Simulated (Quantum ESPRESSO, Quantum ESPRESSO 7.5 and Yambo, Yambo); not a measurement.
# BeTe (F-43m): G0W0 with Yambo, start to end

Wanted: ground state, empty states, screening and self-energy for BeTe (F-43m).

Calculated with Quantum ESPRESSO 7.5 and Yambo 5.3.0; PBE and many-body steps on it, plane waves.

The database entry behind the starting cell differs from later determinations by our own check (an axis about 1.5 % short against later determinations), so it need not match the best structure at ambient conditions.

## (1) The structure

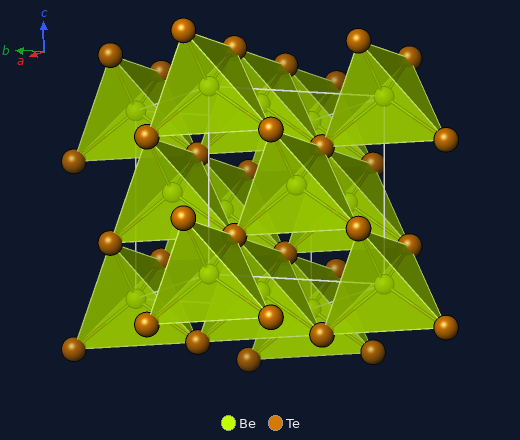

The cell as given, from a free direction (beryllium green, tellurium orange). This picture shows the conventional cell, with its axes. Some periodic images of atoms are drawn too.

The cell and positions come from the Crystallography Open Database and are kept as given unless a step says otherwise. Spin-orbit coupling is left out unless a step names it.

## (2) Ground state

This step: Quantum ESPRESSO 7.5; DFT, PBE, plane waves, norm-conserving pseudopotentials.

The ground-state density comes first.

pw.in reads:

```
&control
  calculation = 'scf'
  prefix = 'x'
  outdir = 'o'
  pseudo_dir = 'pseudo'
/
&system
  ibrav = 0
  nat = 2
  ntyp = 2
  ecutwfc = 88.0
  nbnd = 19
  force_symmorphic = .true.
/
&electrons
  conv_thr = 1e-10
  electron_maxstep = 80
  mixing_beta = 0.5
/
ATOMIC_SPECIES
  Be 9.012 Be.upf
  Te 127.6 Te.upf
CELL_PARAMETERS angstrom
  0.0000000000 2.7700000000 2.7700000000
  2.7700000000 0.0000000000 2.7700000000
  2.7700000000 2.7700000000 -0.0000000000
ATOMIC_POSITIONS crystal
  Be 0.0000000000 0.0000000000 0.0000000000
  Te 0.2500000000 0.2500000000 0.2500000000
K_POINTS automatic
  6 6 6 0 0 0
```

On the command line:

```
OMP_NUM_THREADS=1 mpirun -n 8 pw.x -nk 8 -in pw.in > pw.out
```

What it wrote:

```text
Program PWSCF v.7.5 starts

     This program is part of the open-source Quantum ESPRESSO suite
     for quantum simulation of materials; please cite
         "P. Giannozzi et al., J. Phys.:Condens. Matter 21 395502 (2009);
         "P. Giannozzi et al., J. Phys.:Condens. Matter 29 465901 (2017);
         "P. Giannozzi et al., J. Chem. Phys. 152 154105 (2020);
     in publications or presentations arising from this work. More details at
     Message from routine setup:
     using ibrav=0 with symmetry is DISCOURAGED, use correct ibrav instead

     G-vector sticks info

     bravais-lattice index     =            0
     lattice parameter (alat)  =       7.4028  a.u.
     unit-cell volume          =     286.8573 (a.u.)^3
     number of atoms/cell      =            2
     number of atomic types    =            2
     number of electrons       =        28.00
     number of Kohn-Sham states=           19
     kinetic-energy cutoff     =      88.0000  Ry
     charge density cutoff     =     352.0000  Ry
     scf convergence threshold =      1.0E-10
     mixing beta               =       0.5000
     number of iterations used =            8  plain     mixing
     Exchange-correlation= PBE
                           (   1   4   3   4   0   0   0)

     celldm(1)=   7.402759  celldm(2)=   0.000000  celldm(3)=   0.000000
     celldm(4)=   0.000000  celldm(5)=   0.000000  celldm(6)=   0.000000

     crystal axes: (cart. coord. in units of alat)
               a(1) = (   0.000000   0.707107   0.707107 )
               a(2) = (   0.707107   0.000000   0.707107 )
               a(3) = (   0.707107   0.707107  -0.000000 )

     reciprocal axes: (cart. coord. in units 2 pi/alat)
               b(1) = ( -0.707107  0.707107  0.707107 )
               b(2) = (  0.707107 -0.707107  0.707107 )
               b(3) = (  0.707107  0.707107 -0.707107 )
     Pseudo is Norm-conserving, Zval =  4.0
     Generated using ONCVPSP code by D. R. Hamann
     Using radial grid of 1358 points,  4 beta functions with:
     Pseudo is Norm-conserving + core correction, Zval = 24.0
     Generated using ONCVPSP code by D. R. Hamann
     Using radial grid of 1294 points,  8 beta functions with:
     Be                4.00     9.01200     Be( 1.00)
     Te               24.00   127.60000     Te( 1.00)

     24 Sym. Ops. (no inversion) found

   Cartesian axes

     site n.     atom                  positions (alat units)
         1        Be     tau(   1) = (   0.0000000   0.0000000   0.0000000  )
         2        Te     tau(   2) = (   0.3535534   0.3535534   0.3535534  )

     number of k points=    16
                       cart. coord. in units 2pi/alat
        k(    1) = (   0.0000000   0.0000000   0.0000000), wk =   0.0092593
        k(    2) = (   0.1178511   0.1178511  -0.1178511), wk =   0.0740741
        k(    3) = (   0.2357023   0.2357023  -0.2357023), wk =   0.0740741
        k(    4) = (  -0.3535534  -0.3535534   0.3535534), wk =   0.0370370
        k(    5) = (   0.2357023   0.0000000  -0.0000000), wk =   0.0555556
        k(    6) = (   0.3535534   0.1178511  -0.1178511), wk =   0.2222222
        k(    7) = (  -0.2357023  -0.4714045   0.4714045), wk =   0.2222222
        k(    8) = (  -0.1178511  -0.3535534   0.3535534), wk =   0.2222222
        k(    9) = (   0.0000000  -0.2357023   0.2357023), wk =   0.1111111
        k(   10) = (   0.4714045   0.0000000  -0.0000000), wk =   0.0555556
     [... 4 further rows ...]
        k(   15) = (  -0.1178511  -0.3535534   0.5892557), wk =   0.2222222
        k(   16) = (  -0.7071068   0.2357023   0.0000000), wk =   0.1111111

     Dense  grid:    31951 G-vectors     FFT dimensions: (  45,  45,  45)

     Initial potential from superposition of free atoms

     starting charge      27.9996, renormalised to      28.0000
     Starting wfcs are   15 randomized atomic wfcs +    4 random wfcs

     per-process dynamical memory:    27.5 Mb

     Self-consistent Calculation

     iteration #  1     ecut=    88.00 Ry     beta= 0.50

     Threshold (ethr) on eigenvalues was too large:
     Diagonalizing with lowered threshold

     total energy              =    -588.95080737 Ry
     estimated scf accuracy    <       0.04109110 Ry

     iteration #  2     ecut=    88.00 Ry     beta= 0.50

     total energy              =    -588.95344175 Ry
     estimated scf accuracy    <       0.00449640 Ry

     iteration #  3     ecut=    88.00 Ry     beta= 0.50

     total energy              =    -588.95369436 Ry
     estimated scf accuracy    <       0.00035875 Ry

     iteration #  4     ecut=    88.00 Ry     beta= 0.50

     total energy              =    -588.95372421 Ry
     estimated scf accuracy    <       0.00001527 Ry

     iteration #  5     ecut=    88.00 Ry     beta= 0.50

     total energy              =    -588.95372686 Ry
     estimated scf accuracy    <       0.00000064 Ry

     iteration #  6     ecut=    88.00 Ry     beta= 0.50

     total energy              =    -588.95372707 Ry
     estimated scf accuracy    <       0.00000002 Ry

     iteration #  7     ecut=    88.00 Ry     beta= 0.50

     total energy              =    -588.95372708 Ry
     estimated scf accuracy    <          5.2E-09 Ry

     iteration #  8     ecut=    88.00 Ry     beta= 0.50

     total energy              =    -588.95372708 Ry
     estimated scf accuracy    <          4.1E-10 Ry

     iteration #  9     ecut=    88.00 Ry     beta= 0.50

     End of self-consistent calculation

          k = 0.0000 0.0000 0.0000 (  4015 PWs)   bands (ev):

  -149.6017 -99.6294 -99.6294 -99.6294 -90.8179 -26.9193 -26.9193 -26.9193
   -26.9043 -26.9043  -3.2079   9.4262   9.4262   9.4262  13.0168  13.0168
    13.0168  13.6252  17.8212

          k = 0.1179 0.1179-0.1179 (  3993 PWs)   bands (ev):

  -149.6017 -99.6294 -99.6294 -99.6294 -90.8179 -26.9186 -26.9178 -26.9178
   -26.9041 -26.9041  -2.9304   7.3379   9.0145   9.0145  13.0067  13.5978
    13.5978  15.5259  18.4300

          k = 0.2357 0.2357-0.2357 (  3996 PWs)   bands (ev):

  -149.6016 -99.6294 -99.6294 -99.6294 -90.8179 -26.9174 -26.9163 -26.9163
   -26.9033 -26.9033  -2.2280   4.7385   8.4368   8.4368  12.7579  14.0651
    14.0651  17.2943  19.0204

          k =-0.3536-0.3536 0.3536 (  3996 PWs)   bands (ev):

     [... further k-points ...]

     highest occupied, lowest unoccupied level (ev):     9.4262   11.2895

!    total energy              =    -588.95372708 Ry
     estimated scf accuracy    <          4.8E-11 Ry

     The total energy is the sum of the following terms:
     one-electron contribution =    -443.77695607 Ry
     hartree contribution      =     206.03692864 Ry
     xc contribution           =     -77.24413346 Ry
     ewald contribution        =    -273.96956620 Ry

     convergence has been achieved in   9 iterations

     XML data file, charge density, pseudopotentials, collected wavefunctions

=------------------------------------------------------------------------------=
   JOB DONE.
=------------------------------------------------------------------------------=
```

Wall time 3.4 s (8 MPI ranks of Arm Neoverse V2, shared host); peak memory 0.51 GiB.

This step gave:

```yaml
total_energy: -8013.1237 eV
gap: 1.863 eV
k_of_the_valence_top: 0, 0, 0
k_of_the_conduction_bottom: 0, -0.5, -0.5
least_direct_gap: 3.591 eV
```

The gap is indirect, with the least direct gap 1.73 eV higher.

## (3) Bands along the symmetry lines

Levels along a band path, at the cheap level, show where the edges lie and whether the meshes to come will hold them.

pw.in reads:

```
&control
  calculation = 'bands'
  prefix = 'x'
  outdir = 'o'
  pseudo_dir = 'pseudo'
/
&system
  ibrav = 0
  nat = 2
  ntyp = 2
  ecutwfc = 88.0
  nbnd = 20
  force_symmorphic = .true.
/
&electrons
  conv_thr = 1e-9
  electron_maxstep = 80
  diago_full_acc = .true.
  diago_thr_init = 5e-6
/
ATOMIC_SPECIES
  Be 9.012 Be.upf
  Te 127.6 Te.upf
CELL_PARAMETERS angstrom
  0.0000000000 2.7700000000 2.7700000000
  2.7700000000 0.0000000000 2.7700000000
  2.7700000000 2.7700000000 -0.0000000000
ATOMIC_POSITIONS crystal
  Be 0.0000000000 0.0000000000 0.0000000000
  Te 0.2500000000 0.2500000000 0.2500000000
K_POINTS crystal
  50
  0.00000000 0.00000000 0.00000000 1
  -0.06250000 -0.06250000 0.00000000 1
  -0.12500000 -0.12500000 0.00000000 1
  -0.18750000 -0.18750000 0.00000000 1
  -0.25000000 -0.25000000 0.00000000 1
  -0.31250000 -0.31250000 0.00000000 1
  -0.37500000 -0.37500000 0.00000000 1
  -0.43750000 -0.43750000 0.00000000 1
  -0.50000000 -0.50000000 0.00000000 1
  -0.48437500 -0.48437500 0.03125000 1
  -0.46875000 -0.46875000 0.06250000 1
  -0.45312500 -0.45312500 0.09375000 1
  -0.43750000 -0.43750000 0.12500000 1
  -0.42187500 -0.42187500 0.15625000 1
  -0.40625000 -0.40625000 0.18750000 1
  -0.39062500 -0.39062500 0.21875000 1
  -0.37500000 -0.37500000 0.25000000 1
  -0.37500000 0.00000000 0.37500000 1
  -0.32812500 0.00000000 0.32812500 1
  -0.28125000 0.00000000 0.28125000 1
  -0.23437500 0.00000000 0.23437500 1
  -0.18750000 0.00000000 0.18750000 1
  -0.14062500 0.00000000 0.14062500 1
  -0.09375000 0.00000000 0.09375000 1
  -0.04687500 0.00000000 0.04687500 1
  0.00000000 0.00000000 0.00000000 1
  0.00000000 0.00000000 0.06250000 1
  0.00000000 0.00000000 0.12500000 1
  0.00000000 0.00000000 0.18750000 1
  0.00000000 0.00000000 0.25000000 1
  0.00000000 0.00000000 0.31250000 1
  0.00000000 0.00000000 0.37500000 1
  0.00000000 0.00000000 0.43750000 1
  -0.00000000 -0.00000000 0.50000000 1
  -0.06250000 -0.03125000 0.46875000 1
  -0.12500000 -0.06250000 0.43750000 1
  -0.18750000 -0.09375000 0.40625000 1
  -0.25000000 -0.12500000 0.37500000 1
  -0.31250000 -0.15625000 0.34375000 1
  -0.37500000 -0.18750000 0.31250000 1
  -0.43750000 -0.21875000 0.28125000 1
  -0.50000000 -0.25000000 0.25000000 1
  -0.50000000 -0.28125000 0.21875000 1
  -0.50000000 -0.31250000 0.18750000 1
  -0.50000000 -0.34375000 0.15625000 1
  -0.50000000 -0.37500000 0.12500000 1
  -0.50000000 -0.40625000 0.09375000 1
  -0.50000000 -0.43750000 0.06250000 1
  -0.50000000 -0.46875000 0.03125000 1
  -0.50000000 -0.50000000 0.00000000 1
```

What it wrote:

```text
[banner, memory and clock lines left out]
Program PWSCF v.7.5 starts

     Atomic positions and unit cell read from directory:
     o/x.save/

     Message from routine setup:
     using ibrav=0 with symmetry is DISCOURAGED, use correct ibrav instead

     G-vector sticks info

     bravais-lattice index     =            0
     lattice parameter (alat)  =       7.4028  a.u.
     unit-cell volume          =     286.8573 (a.u.)^3
     number of atoms/cell      =            2
     number of atomic types    =            2
     number of electrons       =        28.00
     number of Kohn-Sham states=           20
     kinetic-energy cutoff     =      88.0000  Ry
     charge density cutoff     =     352.0000  Ry
     Exchange-correlation= PBE
                           (   1   4   3   4   0   0   0)

     celldm(1)=   7.402759  celldm(2)=   0.000000  celldm(3)=   0.000000
     celldm(4)=   0.000000  celldm(5)=   0.000000  celldm(6)=   0.000000

     crystal axes: (cart. coord. in units of alat)
               a(1) = (   0.000000   0.707107   0.707107 )
               a(2) = (   0.707107   0.000000   0.707107 )
               a(3) = (   0.707107   0.707107  -0.000000 )

     reciprocal axes: (cart. coord. in units 2 pi/alat)
               b(1) = ( -0.707107  0.707107  0.707107 )
               b(2) = (  0.707107 -0.707107  0.707107 )
               b(3) = (  0.707107  0.707107 -0.707107 )
     Pseudo is Norm-conserving, Zval =  4.0
     Generated using ONCVPSP code by D. R. Hamann
     Using radial grid of 1358 points,  4 beta functions with:
     Pseudo is Norm-conserving + core correction, Zval = 24.0
     Generated using ONCVPSP code by D. R. Hamann
     Using radial grid of 1294 points,  8 beta functions with:
     Be                4.00     9.01200     Be( 1.00)
     Te               24.00   127.60000     Te( 1.00)

     24 Sym. Ops. (no inversion) found

   Cartesian axes

     site n.     atom                  positions (alat units)
         1        Be     tau(   1) = (   0.0000000   0.0000000   0.0000000  )
         2        Te     tau(   2) = (   0.3535534   0.3535534   0.3535534  )

     number of k points=    50
                       cart. coord. in units 2pi/alat
        k(    1) = (   0.0000000   0.0000000   0.0000000), wk =   0.0400000
        k(    2) = (   0.0000000   0.0000000  -0.0883883), wk =   0.0400000
        k(    3) = (   0.0000000   0.0000000  -0.1767767), wk =   0.0400000
[...]
[... 38 further rows ...]
        k(   49) = (   0.0441942  -0.0000000  -0.7071068), wk =   0.0400000
        k(   50) = (   0.0000000   0.0000000  -0.7071068), wk =   0.0400000

     Dense  grid:    31951 G-vectors     FFT dimensions: (  45,  45,  45)

     The potential is recalculated from file :
     o/x.save/charge-density

     Starting wfcs are   15 randomized atomic wfcs +    5 random wfcs

     Band Structure Calculation

     End of band structure calculation

          k = 0.0000 0.0000 0.0000 (  4015 PWs)   bands (ev):

  -149.6016 -99.6293 -99.6293 -99.6293 -90.8180 -26.9192 -26.9192 -26.9192
   -26.9042 -26.9042  -3.2079   9.4262   9.4262   9.4262  13.0168  13.0168
    13.0168  13.6252  17.8213  19.9978

          k = 0.0000 0.0000-0.0884 (  3951 PWs)   bands (ev):

  -149.6015 -99.6293 -99.6293 -99.6293 -90.8180 -26.9186 -26.9177 -26.9177
[...]
13.3155  13.9811  17.9572  18.9519

          k = 0.0000 0.0000-0.1768 (  3967 PWs)   bands (ev):

[...]
14.0497  14.6027  17.6284  18.7212

          k =-0.0000 0.0000-0.2652 (  3984 PWs)   bands (ev):

[...]
k = 0.0000 0.0000-0.3536 (  4016 PWs)   bands (ev):

[...]
k = 0.0000-0.0000-0.4419 (  4008 PWs)   bands (ev):

[...]
k =-0.0000 0.0000-0.5303 (  4016 PWs)   bands (ev):

[...]
k = 0.0000-0.0000-0.6187 (  4016 PWs)   bands (ev):

[...]
k = 0.5303-0.0000-0.5303 (  4031 PWs)   bands (ev):

[...]
k = 0.0000 0.0000 0.0000 (  4015 PWs)   bands (ev):

[...]
k = 0.1326 0.0000-0.7071 (  4012 PWs)   bands (ev):

[...]
k = 0.0884-0.0000-0.7071 (  4004 PWs)   bands (ev):

[...]
k = 0.0442-0.0000-0.7071 (  4002 PWs)   bands (ev):

[...]
19.4096  19.4143  21.2001  22.6090

          k = 0.0000 0.0000-0.7071 (  3984 PWs)   bands (ev):

  -149.6015 -99.6293 -99.6293 -99.6293 -90.8179 -26.9201 -26.9110 -26.9110
   -26.9057 -26.9012  -1.2006   4.0536   6.5987   6.5987  11.2895  12.0458
    19.5059  19.5059  21.2764  22.9647

     XML data file, pseudopotentials, collected wavefunctions
```

Run time: 3 s. Hardware: 8 MPI ranks; peak memory 0.45 GiB.

Numbers from this step:

- gap: 1.863 eV
- k of the valence top: 0, 0, 0
- k of the conduction bottom: -0.5, -0.5, 0
- least direct gap: 3.591 eV

The gap is 1.863 eV, as in the run before at this level.

The electronic bands at the labelled points (eV, zero at the top of the highest filled band):

| point | band 11 | band 12 | band 13 | band 14 | band 15 | band 16 | band 17 | band 18 |
| --- | --- | --- | --- | --- | --- | --- | --- | --- |
| Γ | -12.63 | 0.00 | 0.00 | 0.00 | 3.59 | 3.59 | 3.59 | 4.20 |
| X | -10.63 | -5.37 | -2.83 | -2.83 | 1.86 | 2.62 | 10.08 | 10.08 |
| U | -10.65 | -4.99 | -4.15 | -2.39 | 2.64 | 5.33 | 8.10 | 8.48 |
| jump to K | -10.65 | -4.99 | -4.15 | -2.39 | 2.64 | 5.33 | 8.10 | 8.48 |
| Γ | -12.63 | 0.00 | 0.00 | 0.00 | 3.59 | 3.59 | 3.59 | 4.20 |
| L | -11.17 | -5.85 | -1.21 | -1.21 | 3.23 | 4.60 | 4.60 | 7.81 |
| W | -10.59 | -4.79 | -3.96 | -3.44 | 5.33 | 5.55 | 5.68 | 6.42 |
| X | -10.63 | -5.37 | -2.83 | -2.83 | 1.86 | 2.62 | 10.08 | 10.08 |

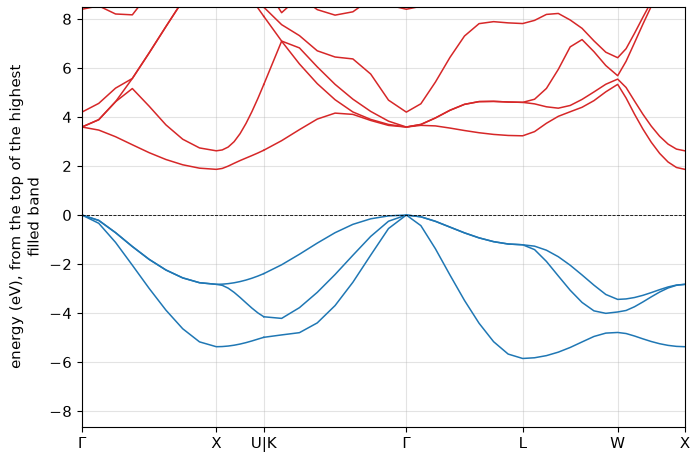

Electronic bands along the path; lines of filled and empty bands in two colours.

(Part 1 of 3 ends here.)

[Paths, hosts, dates, memory and timing lines, banners, echoed tables and standing remarks are left out of the program output.]

[Logs are printed without paths, hosts, clocks, repeated set-up lines and the standing remarks that a program may print on its own settings, such as how far it seeks lower states.]

[Runs of the session that timed out or met a known fault of the program may be left out.]

[Hosts, paths, dates, database ids (printed as entryN), source tags and the programs' standing remarks are cut or masked in the printed files.]
